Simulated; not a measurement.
# Collinear magnetic orders of LaCrAsO, part 2 of 2

Does LaCrAsO prefer parallel or opposed moments?

Plane-wave spin-polarised DFT; first run at PBEsol; each input names its own settings.

So far, largest site moment (μB): step 2 (order 1, typed as ferro ++) 2.05; step 3 (order 2, typed as antiferro +−) 2.36.

## 4. Run 3 (antiferro q=(0,1/2,0) +−+−) (continued)

Level of this step: PBEsol; plane-wave spin-polarised DFT, collinear, default PAW files, self-consistent single point.

Site moment by atom:

```
atom  site moment (μB)
 La1              0.00
 La2              0.00
 La3              0.00
 La4              0.00
 Cr5              2.20
 Cr6             -2.20
 Cr7              2.20
 Cr8             -2.20
 As9             -0.04
As10              0.04
As11             -0.04
As12              0.04
 O13              0.00
 O14              0.00
 O15              0.00
 O16              0.00
```

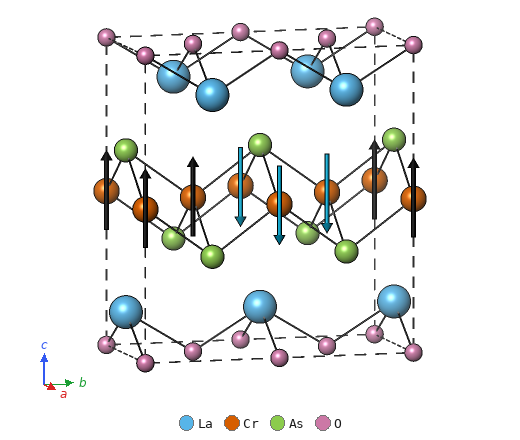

Site moment as arrows, the longest 2.20 μB. Up and down stand for the sign. Arrows give size and sign along the axis of quantisation, drawn up and down the page. The two directions have two colours. Some periodic images of atoms are drawn too.

The run ends antiferromagnetic, with moments up to 2.20 μB, 1.95 meV an atom above the first run in free energy.

## 5. Start 4: antiferro q=(1/2,1/2,0) +−+−

A self-consistent run from these starting moments shows which magnetic state they lead to.

This order needs a doubled cell of 16 atoms.

This run holds the same structure in another cell (a 4.041 → 8.082 Å, b 8.082 → 5.715 Å, γ 90.0 → 45.0°).

input.yaml reads:

```yaml
crystal:
  lattice:
    - [8.0824, 0.0, 0.0]
    - [4.0412, 4.0412, 0.0]
    - [0.0, 0.0, 8.9863]
  atoms:
    - { symbol: La, position: [0.25, 0.0, 0.1365] }
    - { symbol: La, position: [0.75, 0.0, 0.1365] }
    - { symbol: La, position: [0.75, 0.5, 0.8635] }
    - { symbol: La, position: [0.25, 0.5, 0.8635] }
    - { symbol: Cr, position: [0.0, 0.0, 0.5], spin: 2.5 }
    - { symbol: Cr, position: [0.5, 0.0, 0.5], spin: -2.5 }
    - { symbol: Cr, position: [0.0, 0.5, 0.5], spin: 2.5 }
    - { symbol: Cr, position: [0.5, 0.5, 0.5], spin: -2.5 }
    - { symbol: As, position: [0.25, 0.0, 0.6625] }
    - { symbol: As, position: [0.75, 0.0, 0.6625] }
    - { symbol: As, position: [0.75, 0.5, 0.3375] }
    - { symbol: As, position: [0.25, 0.5, 0.3375] }
    - { symbol: O, position: [0.0, 0.0, 0.0] }
    - { symbol: O, position: [0.5, 0.0, 0.0] }
    - { symbol: O, position: [0.0, 0.5, 0.0] }
    - { symbol: O, position: [0.5, 0.5, 0.0] }
magnetization:
  spin_polarized: true
kpoints:
  mp_grid: { grid: [4, 8, 4] }
hamiltonian:
  xc: pbesol
scf:
  occupations: { method: fermi_dirac, width: 0.15 }
  lower_state_search: "off"
checkpoint:
  write: ground.run
  compress: false
  write_wavefunctions: false
  write_every: 100000
```

The run is started by

```console
dft run input.yaml --threads 4 --pin off --max-ram 8192MiB --backend cpu --events-out ev --progress --plain --runs-dir out
```

Numbers of over 12 decimals in the logs are rounded to 6 here.

Output:

```text
[...]
Crystal: 16 atoms, lattice volume = 293.516 Å³
Basis set: ecut = 420 eV, 5763 PW (Γ)
Bands: 120, of which v1, the nominal top of the filled ones, is band 92 counted from 1 (91 counted from 0)
Symmetry: 8 space group operations
[...]
k-points: 39 of 128
[...]
Starting moments: Σ|m| = 10 μB on 4 of 16 sites
[...]
Free energy (F): -59555.223988 eV
[...]
Internal energy: -59554.474873 eV  (E = F + TS)
E sigma→0 (E₀):  -59554.849431 eV
Entropy (-TS):   -0.749115 eV (-46.820 meV/atom)
Fermi energy:    12.214080 eV
[...]
[key lines of the parts left out:]
SCF converged after 20 iterations
Magnetization: 0.0000 μB (92.0000 up, 92.0000 down)
```

Wall time 37 s (4 threads of Arm Neoverse V2, shared host); peak memory 2.1 GiB; 2.4 min of CPU time.

The run ends antiferromagnetic, with moments up to 2.20 μB, 12.7 meV an atom above the first run in free energy.

## 6. Ranking

Lowest of the starts tried; no proof of the ground state. Ranking, by row:

```
                 typed order        final state  order kept  energy over the lowest (meV an atom)  energy (meV a magnetic atom)  largest moment (μB)  net moment (μB a cell)  atoms
                antiferro +-  antiferromagnetic         yes                                     0                             0                2.364                       0      8
                    ferro ++      ferromagnetic         yes                                 28.96                         115.9                2.052                   4.394      8
  antiferro q=(0,1/2,0) +-+-  antiferromagnetic         yes                                 30.91                         123.6                2.201                       0     16
antiferro q=(1/2,1/2,0) +-+-  antiferromagnetic         yes                                  41.7                         166.8                2.202                       0     16
```

## 7. Check by the couplings

Couplings from a run on the lowest state (constrained moments), for some of the shells:

```
 pair  distance (Å)  mean J (meV)  range within the shell (meV)
Cr–Cr          2.86         -10.4                             0
Cr–Cr          4.04          19.5                             0
Cr–Cr          5.72         -4.12                             0
Cr–Cr          6.39         0.487                             0
Cr–Cr          8.08       -0.0905                             0
Cr–Cr          8.57        -0.669                             0
Cr–Cr          8.99       0.00705                             0
Cr–Cr          9.04         0.381                             0
```

With E = −Σ J e·e over ordered pairs, summed pair by pair out to 11.43 Å, the orders cost (meV a magnetic atom):

```
                 typed order  self-consistent  from the couplings
                antiferro +-              0.0                 0.0
                    ferro ++            115.9                86.0
  antiferro q=(0,1/2,0) +-+-            123.6                91.2
antiferro q=(1/2,1/2,0) +-+-            166.8               205.3
```

## 8. Outcome

```
lowest state found                : antiferromagnetic (typed antiferro +−)
largest site moment in that state : 2.36 μB
net moment a cell in that state   : 0 μB
next state                        : ferromagnetic, 116 meV a magnetic atom higher
```

In words: Of the runs that finished, the antiferromagnetic state from the start «antiferro +−» lies lowest, with moments up to 2.36 μB, 116 meV a magnetic atom below the next, a ferromagnetic state. A coupling run on the lowest state with moments reads a negative rotation (-0.43 meV a cell at q = (0.00, 0.00, -0.50) of its cell, a point of a coarse mesh), so another order, collinear or not, may lie lower; for orders in the ranking the self-consistent energies outweigh this reading. The couplings rank the orders as the self-consistent runs do; the largest miss is 38.5 meV, on an order at 167 meV.

**Limits.** Only free energies at a smearing of 0.15 eV are compared; with states at the Fermi level the differences shift at zero width. Only the starts of this study were tried; further patterns, canted and longer-period orders are not in the ranking. The cell is a database entry; whether it is the phase that this substance takes at low temperature was not checked, so the results belong to this structure alone. The program's own search for lower states was off in the run that this rests on. This state has no gap, for one spin at least. Whether the real crystal is a metal was not checked: correlation or a distortion that this level or cell lacks can open a gap in such compounds.

[Logs and program files are shortened in this print: banners, set-up blocks, solver, clock and traceback lines can be left out without a mark of their own.]

[Logs are printed without paths, hosts, clocks, repeated set-up lines and the standing remarks that a program may print on its own settings, such as how far it seeks lower states.]

[Hosts, paths, dates, database ids (printed as entryN), source tags and the programs' standing remarks are cut or masked in the printed files.]

[Where a cell is said to come from a database of computed structures, the database is the Materials Project.]
